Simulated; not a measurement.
# 1T-ZrS₂ monolayer compressed by 3 %: what Al Kα photoemission sees of the valence band

1T-ZrS₂ monolayer compressed by 3 %, a = 3.521 Å in the plane. Calculated with the PBEsol functional (a plane-wave cutoff of 420 eV and 12 × 12 × 1 k-points). Each shell's density of states is weighted with its atomic cross section and broadened (Gaussian of 0.45 eV, Lorentzian of 0.1 eV growing by 0.05 eV per eV of depth). Atoms further below the surface count less.

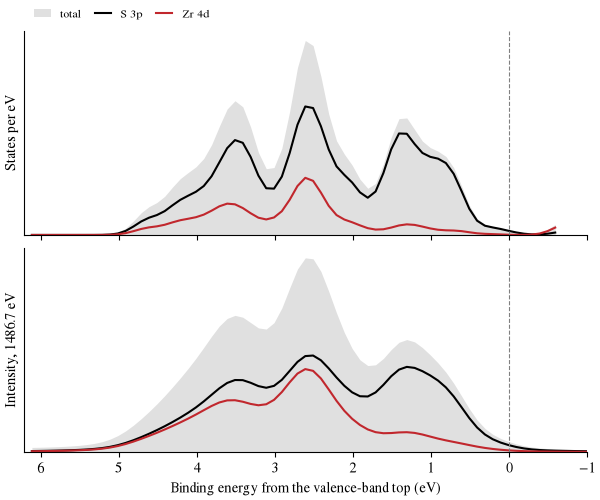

Of the filled states in the plot 74 % are S 3p, but they give 58 % of the intensity that these states yield at 1486.7 eV, since their cross section per electron is small. In the plot the spectrum peaks at 1.3 eV (S 3p, 75 %), 2.6 eV (S 3p, 49 %) and 3.5 eV (S 3p, 53 %). Other strong lines lie outside the plot: S 3s at 11.6 eV and Zr 4p at 26.8 eV.

Measured spectra hold satellites and a background too, and their peaks are shifted by self-energy effects.

Cost of the run (SCF, states at listed k-points and DOS, PBEsol, ZrS2, 3 atoms, k-mesh 12×12×1, cutoff 420 eV): 2.6 s of wall time on 4 threads of Intel Xeon Platinum 8375C at 2.90GHz (Ice Lake), shared host.
